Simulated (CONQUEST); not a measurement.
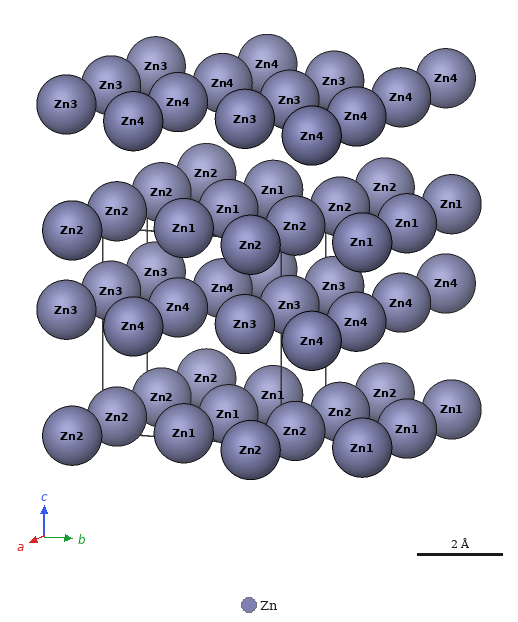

Figure 1. The input geometry (spheres-only view of the cell of the calculation, repeated 3 × 2 × 2, seen slightly off an axis; atoms are numbered from 1 in the order of the input).

**Zn: converge calculation**

Zn (P-1, 4 atoms in the cell), computed with Kohn-Sham DFT of a periodic cell, LDA, PseudoDojo NC LDA, no spin polarisation (CONQUEST 1.3).

The structure derives from an entry of the Crystallography Open Database. It belongs to a series of runs on one base structure; here: grid_cutoff = 100.

Input:
```
IO.Title Zn
IO.Coordinates coords.dat
IO.FractionalAtomicCoords T
IO.Iprint 2
IO.Iprint_init 1
General.NumberOfSpecies 1
General.PseudopotentialType hamann
AtomMove.TypeOfRun static
AtomMove.FullStress T
Grid.GridCutoff 100
DM.SolutionMethod diagon
Diag.MPMesh T
Diag.GammaCentred T
Diag.MPMeshX 7
Diag.MPMeshY 4
Diag.MPMeshZ 4
Diag.kT 0.00183747
minE.SCTolerance 1e-6
SC.MaxIters 100
IO.AtomChargeOutput T
%block ChemicalSpeciesLabel
1 65.390 Zn
%endblock
```

Command:
```bash
OMP_NUM_THREADS=1 Conquest
```

Log:
```
Simulation cell dimensions:     5.0456 a0 x     8.7392 a0 x     9.3844 a0

      Atomic coordinates (a0)
         Atom         X         Y         Z  Species
            1    2.4575    7.2280    1.7967        1
            2    4.9803    2.8584    1.7967        1
            3    2.4300    1.4668    7.0084        1
            4    4.9528    5.8363    7.0084        1

         Monkhorst-Pack mesh:   7 x   4 x   4 gamma-centred
        This calculation includes non-local pseudopotentials,
         with a maximum core radius of      6.17873674

    Job title: Zn
    Job to be run: static calculation

    Ground state search:
      Support functions represented with PAO basis
      1:1 PAO to SF mapping
      Non-spin-polarised electrons
      Solving for the K matrix using diagonalisation
      Using Fermi-Dirac smearing

    Integration grid size:     24 x   40 x   48

    Integration grid spacing:  0.210 a0 x 0.218 a0 x 0.196 a0

    Number of species:  1
    --------------------------------------------------------
    |   #  mass (au)  Charge (e)  SF Rad (a0)  NSF  Label  |
    --------------------------------------------------------
    |   1     65.390      20.000        6.554   13  Zn     |
    --------------------------------------------------------
          SCF tolerance:                 0.00000100
          SCF iterations:               100

    LibXC version:  6. 2. 2
    Using the LDA functional Slater exchange
    Using the LDA functional Perdew & Wang

           radial cut-off to be used is taken to be max PAO cut-off radius for this species:    6.178737

           greatest ang. mom. for making density from PAOs:  2
    Minimum blocs/proc is      720. Maximum blocs/proc is      720
    set_atom_dens: In set_atomic_density, electrons :      80.000000000000
 matrix_size & matrix_size_padH =           52          52

    Screened ion int: energy:    -720.727931479897 Ha

    new_SC_potl: Starting.  Tolerance:  0.10000E-05

    PulayMixSC: Starting Pulay mixing, A_up =  0.500 A_dn =  0.500
    PulayMixSC: Spin non-polarised calculation.
          Harris-Foulkes Energy            :      -835.640866447089934 Ha
          GroundState Energy (E-(1/2)TS)   :      -835.640938866862825 Ha
          Free Energy (E-TS)               :      -835.641011286635717 Ha
          DFT Total Energy                 :      -835.609466458013230 Ha
          Total number of electrons        :        80.000000000000384
    PulayMixSC: Pulay iteration     1 residual:              0.11233E-02
          Harris-Foulkes Energy            :      -835.621431359462008 Ha
          GroundState Energy (E-(1/2)TS)   :      -835.621503498776178 Ha
          Free Energy (E-TS)               :      -835.621575638090349 Ha
          DFT Total Energy                 :      -835.618927987647226 Ha
          Total number of electrons        :        80.000025665243299
    PulayMixSC: Pulay iteration     2 residual:              0.37911E-03
          Harris-Foulkes Energy            :      -835.619677870916121 Ha
          GroundState Energy (E-(1/2)TS)   :      -835.619744978176982 Ha
          Free Energy (E-TS)               :      -835.619812085437843 Ha
          DFT Total Energy                 :      -835.619614858237469 Ha
          Total number of electrons        :        80.000043314305159
    PulayMixSC: Pulay iteration     3 residual:              0.10703E-03
          Harris-Foulkes Energy            :      -835.619650071989781 Ha
          GroundState Energy (E-(1/2)TS)   :      -835.619717885797286 Ha
          Free Energy (E-TS)               :      -835.619785699604790 Ha
          DFT Total Energy                 :      -835.619627368953161 Ha
          Total number of electrons        :        80.000047888578735
    PulayMixSC: Pulay iteration     4 residual:              0.31687E-04
          Harris-Foulkes Energy            :      -835.619640777651512 Ha
          GroundState Energy (E-(1/2)TS)   :      -835.619708220346183 Ha
          Free Energy (E-TS)               :      -835.619775663040855 Ha
          DFT Total Energy                 :      -835.619640699793763 Ha
          Total number of electrons        :        80.000050001627201
    PulayMixSC: Pulay iteration     5 residual:              0.20460E-05
          Harris-Foulkes Energy            :      -835.619640759244930 Ha
          GroundState Energy (E-(1/2)TS)   :      -835.619708218823462 Ha
          Free Energy (E-TS)               :      -835.619775678402107 Ha
          DFT Total Energy                 :      -835.619640758671721 Ha
          Total number of electrons        :        80.000050681722058
    PulayMixSC: Pulay iteration     6 residual:              0.31454E-06
    PulayMixSC: Reached SCF tolerance of  0.31454E-06 after      6 iterations
      | Number of electrons      =        80.000051
      |* band energy as 2Tr[K.H] =      -131.121757838297782 Ha
      |  screened ion-ion energy =      -720.727931479897393 Ha
      |  Ha correction           =         4.415248921838240 Ha
      |  XC correction           =        11.814804724880714 Ha
      | GS Energy as E-(1/2)TS   =      -835.619708218823462 Ha
      | Free Energy as E-TS      =      -835.619775678402107 Ha
      |* Harris-Foulkes energy   =      -835.619640759244930 Ha
      |* DFT total energy        =      -835.619640758671721 Ha
      |  estimated accuracy      =        -0.000000000573209 Ha

    force: Forces on atoms (Ha/a0)
    force:  Atom   X              Y              Z
    force:     1  -0.0000840292   0.0001983649   0.0136060733
    force:     2  -0.0000840292   0.0001983649   0.0136060733
    force:     3   0.0002382595   0.0000264797  -0.0135994471
    force:     4   0.0002382595   0.0000264797  -0.0135994471

    force: Maximum force :        0.01360607(Ha/a0) on atom         1 in z direction
    force: Force Residual:        0.01360467 Ha/a0
    force: Total stress:          2.89712275     0.00243926     0.08499635 GPa
                             0.00243926     0.25905998    -0.19765644
                             0.08499635    -0.19765644     4.19049441
    force: Average pressure:     -2.44889238 GPa

    force: Finished force
    get_E_and_F: Change in energy during last step of electronic optimisation:  0.18407E-07

    BIBLIOGRAPHY: Please consider citing the following references in the conquest.bib file

    CONQUEST:         Bowler2002pt, Miyazaki2004, Nakata2020
    Basis:            Bowler2019
    DM:               Bowler:2006xr
    Pseudopotentials: Hamann2013, Bowler2019
    XC references from LibXC:
      P. A. M. Dirac.,  Math. Proc. Cambridge Philos. Soc. 26, 376 (1930)
```

File coords.dat:
```
    5.0455687528     0.0000000000     0.0000000000
    0.0000000000     8.7391814325     0.0000000000
    0.0000000000     0.0000000000     9.3843799349
4
  0.4870630000   0.8270800000   0.1914560000 1 T T T
  0.9870630000   0.3270800000   0.1914560000 1 T T T
  0.4816115000   0.1678365000   0.7468150000 1 T T T
  0.9816115000   0.6678365000   0.7468150000 1 T T T
```

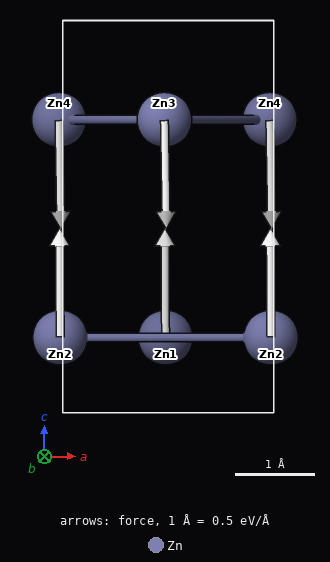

Figure 2. Forces on the atoms as white arrows (ball-and-stick view of the cell of the calculation, along the b axis; atoms are numbered from 1 in the order of the input). The largest act on all 4 Zn atoms (0.70 eV/Å). The geometry is not a stationary point of this energy.

Results in brief:

- outcome: converged
- space group (tolerance 0.01 Å): P-1 (2)
- electrons treated: 80
- free energy: −22738.3725 eV
- Fermi energy of the self-consistent step: −3.287 eV
- gap on the k-point mesh: none (metallic)
- pressure: −2.45 GPa
- largest force (length of the vector): 0.700 eV/Å
- hardware: 1 thread of INTEL XEON PLATINUM @ 2.10GHz (Emerald Rapids), 24 GiB of memory available, shared host
- wall time: 15 s
- peak memory: 0.31 GiB

Points of doubt noted for this run: small atomic basis.
